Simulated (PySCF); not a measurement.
**HCl (SMILES Cl) at M06-L/def2-TZVPPD**

Aim: the vertical electron affinity of HCl at M06-L/def2-TZVPPD, from 2 runs. Input form: a Python script.

Program for the calculation: PySCF 2.14.0.

4 further runs of the same task are left out: 4 set aside as unsound or not needed. Runs told in other sessions of the task aren't counted.

**What was measured.**

NIST CCCBDB; in doubt, as an older value, an estimate or one at odds with other calculations quotes, for the gas: dipole moment 1.08 D.

How close the calculation comes is told below.

### 1 The system as given

The species is HCl (2 atoms), meant as a singlet with charge 0. As SMILES, `Cl`. The shape is that of a PBE0-D4/def2-TZVP optimisation.

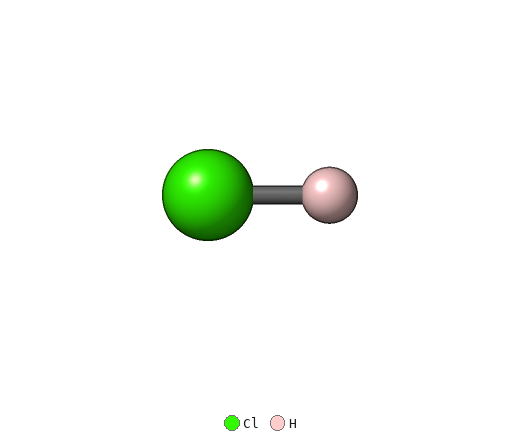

The structure, seen from a chosen angle (chlorine green, hydrogen pink).

### 2 A single-point energy at M06-L/def2-TZVPPD

run.py reads:

```python
from pyscf import gto, dft

mol = gto.Mole()
mol.atom = [
    ('Cl', (0.546000, -0.178500, 0.280800)),
    ('H', (-0.546000, 0.178500, -0.280800)),
]
mol.verbose = 4
mol.max_memory = 1860
mol.basis = 'def2-tzvppd'
mol.spin = 0
mol.build()

myscf = dft.RKS(mol, xc='m06-l')
myscf.conv_tol = 1e-10
myscf.grids.level = 5
myscf.kernel()
if not myscf.converged:
    myscf = myscf.newton().run(myscf.mo_coeff, myscf.mo_occ)

etot = myscf.e_tot
print('E(%s) = %.9f' % ('M06-L', etot))
```

Command:

```
OMP_NUM_THREADS=1 python run.py
```

Log:

```text
PySCF version 2.14.0

[INPUT] num. atoms = 2
[INPUT] num. electrons = 18
[INPUT] charge = 0
[INPUT] spin (= nelec alpha-beta = 2S) = 0
[INPUT] symmetry False subgroup None
[INPUT] Mole.unit = angstrom
[INPUT] Symbol           X                Y                Z      unit          X                Y                Z       unit  Magmom
[INPUT]  1 Cl     0.546000000000  -0.178500000000   0.280800000000 AA    1.031790464013  -0.337316113235   0.530635095778 Bohr   0.0
[INPUT]  2 H     -0.546000000000   0.178500000000  -0.280800000000 AA   -1.031790464013   0.337316113235  -0.530635095778 Bohr   0.0

nuclear repulsion = 7.03477695309743
number of shells = 24
number of NR pGTOs = 91
number of NR cGTOs = 68
basis = def2-tzvppd
ecp = {}

******** <class 'pyscf.dft.rks.RKS'> ********
method = RKS
initial guess = minao
damping factor = 0
level_shift factor = 0
DIIS = <class 'pyscf.scf.diis.CDIIS'>
diis_start_cycle = 1
diis_space = 8
diis_damp = 0
SCF conv_tol = 1e-10
SCF conv_tol_grad = None
SCF max_cycles = 50
direct_scf = True
direct_scf_tol = 1e-13
XC library pyscf.dft.libxc version 7.0.0
    S. Lehtola, C. Steigemann, M. J.T. Oliveira, and M. A.L. Marques.,  SoftwareX 7, 1–5 (2018)
XC functionals = m06-l
    Y. Zhao and D. G. Truhlar.,  Theor. Chem. Acc. 120, 215 (2008)
radial grids:
    Treutler-Ahlrichs [JCP 102, 346 (1995); DOI:10.1063/1.469408] (M4) radial grids

becke partition: Becke, JCP 88, 2547 (1988); DOI:10.1063/1.454033
pruning grids: <function nwchem_prune>
grids dens level: 5
symmetrized grids: False
atomic radii adjust function: <function treutler_atomic_radii_adjust>
small_rho_cutoff = 0
Set gradient conv threshold to 1e-05
Initial guess from minao.
tot grids = 66592
init E= -460.774276596766
  HOMO = -0.356230167296082  LUMO = -0.0233119874961076  gap/eV = 9.05917
cycle= 1 E= -460.801867965726  delta_E= -0.0276  |g|= 0.183  |ddm|= 0.728
  HOMO = -0.266608371368719  LUMO = -0.0100721672187127  gap/eV = 6.98071
cycle= 2 E= -460.800872784321  delta_E= 0.000995  |g|= 0.205  |ddm|= 0.397
  HOMO = -0.301397386102418  LUMO = -0.013349111729287  gap/eV = 7.83819
cycle= 3 E= -460.811691334007  delta_E= -0.0108  |g|= 0.028  |ddm|= 0.173
  HOMO = -0.304610743060676  LUMO = -0.0153826496071972  gap/eV = 7.87030
cycle= 4 E= -460.81180198955  delta_E= -0.000111  |g|= 0.0103  |ddm|= 0.0188
  HOMO = -0.303811497472863  LUMO = -0.0147176318819646  gap/eV = 7.86664
cycle= 5 E= -460.811822260184  delta_E= -2.03e-05  |g|= 0.00164  |ddm|= 0.00648
  HOMO = -0.30394981229777  LUMO = -0.0149009657023171  gap/eV = 7.86542
cycle= 6 E= -460.811822846805  delta_E= -5.87e-07  |g|= 0.000102  |ddm|= 0.00112
  HOMO = -0.303966070491952  LUMO = -0.0148971249240297  gap/eV = 7.86597
cycle= 7 E= -460.811822850001  delta_E= -3.2e-09  |g|= 1.32e-05  |ddm|= 0.000132
  HOMO = -0.303969080289161  LUMO = -0.0148989730658364  gap/eV = 7.86600
cycle= 8 E= -460.811822850053  delta_E= -5.24e-11  |g|= 1.39e-06  |ddm|= 1.67e-05
  HOMO = -0.303969279706563  LUMO = -0.0148988668113468  gap/eV = 7.86601
Extra cycle  E= -460.811822850053  delta_E= 1.71e-13  |g|= 1.68e-06  |ddm|= 3.08e-06
converged SCF energy = -460.811822850053
E(M06-L) = -460.811822850
```

Run time: 5.1 s. Hardware: 1 thread of Arm Neoverse V1, shared host; peak memory 0.34 GiB.

### 3 The doublet anion

job.py reads:

```python
from pyscf import gto, dft

molecule = gto.Mole()
molecule.atom = [
    ('Cl', (0.546000, -0.178500, 0.280800)),
    ('H', (-0.546000, 0.178500, -0.280800)),
]
molecule.basis = 'def2-tzvppd'
molecule.max_memory = 1860
molecule.charge = -1
molecule.verbose = 3
molecule.spin = 1
molecule.build()

mf = dft.UKS(molecule, xc='m06-l')
mf.conv_tol = 1e-10
mf.grids.level = 5
mf.kernel()
if not mf.converged:
    mf = mf.newton().run(mf.mo_coeff, mf.mo_occ)

e_final = mf.e_tot
print('E(%s) = %.9f' % ('M06-L', e_final))
```

Command:

```
OMP_NUM_THREADS=1 python job.py
```

Log:

```text
converged SCF energy = -460.752888024759  <S^2> = 0.75125085  2S+1 = 2.0012505
E(M06-L) = -460.752888025
```

It took 15 s on 1 thread of Arm Neoverse V1, shared host; peak memory 0.36 GiB.

### 4 What came out

Level: M06-L/def2-TZVPPD.

| quantity | value |
| --- | --- |
| singlet HCl: total energy | -460.81182 Eh |
| singlet HCl: dipole moment | 1.11 D |
| singlet HCl: HOMO energy | -8.27 eV |
| singlet HCl: LUMO energy | -0.41 eV |
| singlet HCl: HOMO–LUMO gap | 7.87 eV |
| doublet anion: total energy | -460.75289 Eh |
| doublet anion: HOMO energy (highest over α and β) | 3.23 eV |
| doublet anion: LUMO energy (lowest over α and β) | 4.65 eV |
| doublet anion: ⟨S²⟩ | 0.751 |
| vertical electron affinity (to the doublet anion) | -1.604 eV |

What this shows: The anion lies 1.60 eV (155 kJ/mol) above the neutral: the electron isn't bound at this level, and such a value depends on the basis. At M06-L/def2-TZVPPD: Experiment gives 1.08 D for the dipole moment (NIST CCCBDB; in doubt, as an older value, an estimate or one at odds with other calculations), so the computed value is 0.03 D (2.7 %) too high. The HOMO (doublet anion) lies at positive energy, 3.23 eV, from the functional's self-interaction, a short basis or an electron that isn't bound; only total energies against the neutral tell.
